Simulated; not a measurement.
# MoS₂, MoSe₂ and MoTe₂: how the bands change down the column

MoS₂, MoSe₂ and MoTe₂ in one structure type (P6₃/mmc), each calculated with the PBEsol functional. They differ in one element alone, S, Se and Te, which stand in one column of the periodic table. Each panel has its zero at its own valence-band top.

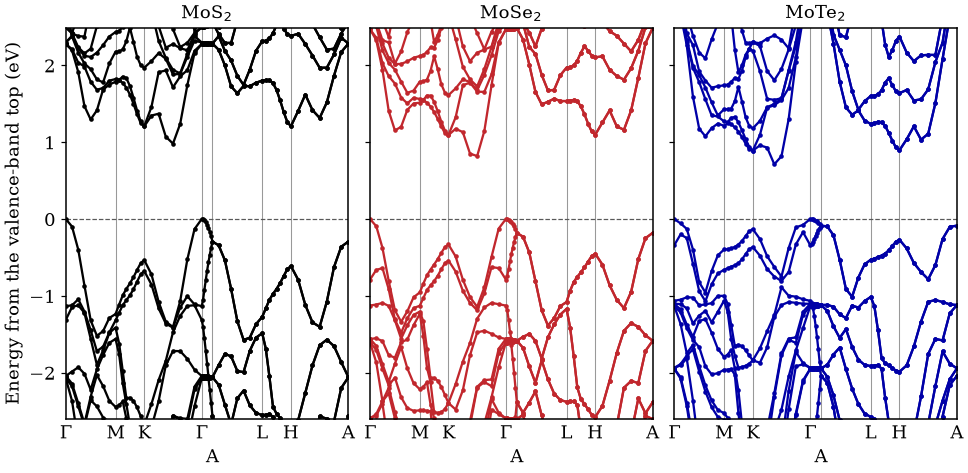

```
compound  a (Å)  gap on the path (eV)      kind  valence top                               conduction bottom
    MoS₂   3.14                  0.98  indirect            Γ  between Γ and K (about 50 % of the way from Γ)
   MoSe₂   3.29                  0.82  indirect            Γ  between K and Γ (about 50 % of the way from K)
   MoTe₂   3.52                  0.71  indirect            Γ  between K and Γ (about 38 % of the way from K)
```

From MoS₂ to MoTe₂ the gap falls at each step, from 0.98 to 0.71 eV. All three gaps are indirect on this path. Spin–orbit coupling is left out, which matters most for the heaviest of them.

What the underlying runs cost (PBEsol, 6 atoms, k-mesh 9×9×2, cutoff 420 eV), on shared hosts:

| run | formula | dense mesh | hardware | wall time |
| --- | --- | --- | --- | --- |
| SCF, dense-mesh levels and bands, from a saved state | MoS2 | 18×18×4 | 4 threads of Arm Neoverse V1 | 6.7 s |
| relaxation of atoms | MoSe2 | – | 4 threads of Arm Neoverse V2 | 10 s |
| SCF, dense-mesh levels and bands, from a saved state | MoSe2 | 18×18×4 | 4 threads of Arm Neoverse V2 | 9.6 s |
| SCF | Te2Mo | – | 4 threads of Arm Neoverse V2 | 4.2 s |
| SCF, dense-mesh levels and bands, from a saved state | Te2Mo | 18×18×4 | 4 threads of Arm Neoverse V2 | 14 s |

Each time is that of one step. Some steps read the files of earlier runs, which need not all be listed here.
